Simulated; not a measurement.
# The crystal structure of LiB

LiB, orthorhombic, space group Imma (No. 74), with a = 3.071 Å, b = 6.105 Å and c = 5.635 Å. Cell and atoms were relaxed with PBEsol.

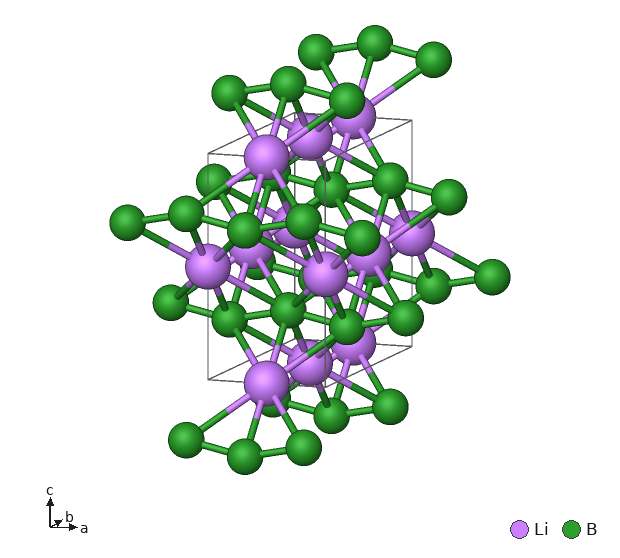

The frame is the conventional cell. Atoms beyond the cell are drawn where they complete the neighbours of those inside.

Around each Li lie six B, two at 2.19 Å and four at 2.50 Å. Each B is bound to two B and six Li. Taken together, the bonds run through the whole crystal in three dimensions.

The conventional cell holds 4 formula units in 105.6 Å³, which makes a density of 1.12 g/cm³. The run says nothing on whether this crystal structure is the stable one.

Run time: 46 s on 2 threads of Arm Neoverse V1, shared host (cell relaxation, PBEsol, LiB, 4 atoms, k-mesh 14×14×14, cutoff 420 eV).
